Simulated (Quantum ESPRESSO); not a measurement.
# Zone-centre vibrations of GaN

GaN, cubic, space group F4̄3m (No. 216); a = 4.453 Å. Zone-centre modes computed with LDA in Quantum ESPRESSO, at the computed lattice constants. Each line is drawn with a width of 10 cm⁻¹, chosen for the plot; the lines are those of transverse modes, and the longitudinal ones of polar modes lie higher.

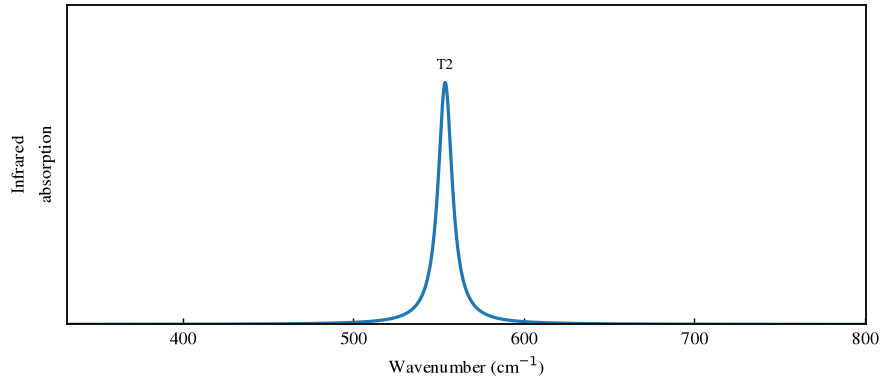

With two atoms in the primitive cell there are 3 optical modes. The two transverse ones lie at 553.9 cm⁻¹; the longitudinal one is lifted by its electric field.

Wall times in the study that this comes from, which may hold more runs than are used here (LDA, GaN, 2 atoms, k-mesh 12×12×12, cutoff 92 Ry), on shared hosts:

| program | run | hardware | wall time |
| --- | --- | --- | --- |
| Quantum ESPRESSO's pw.x | SCF | 4 MPI ranks of Intel Xeon Platinum 8375C at 2.90GHz (Ice Lake) | 14 s |
| Quantum ESPRESSO's ph.x | phonons by linear response | 4 MPI ranks of Intel Xeon Platinum 8375C at 2.90GHz (Ice Lake) | 3.5 min |
| Quantum ESPRESSO's dynmat.x | zone-centre modes, IR and Raman | 1 thread of Intel Xeon Platinum 8375C at 2.90GHz (Ice Lake) | 0.57 s |

Each time is that of one step. Some steps read the files of earlier runs, which need not all be listed here.

[This study's Quantum ESPRESSO runs used version 7.5.]
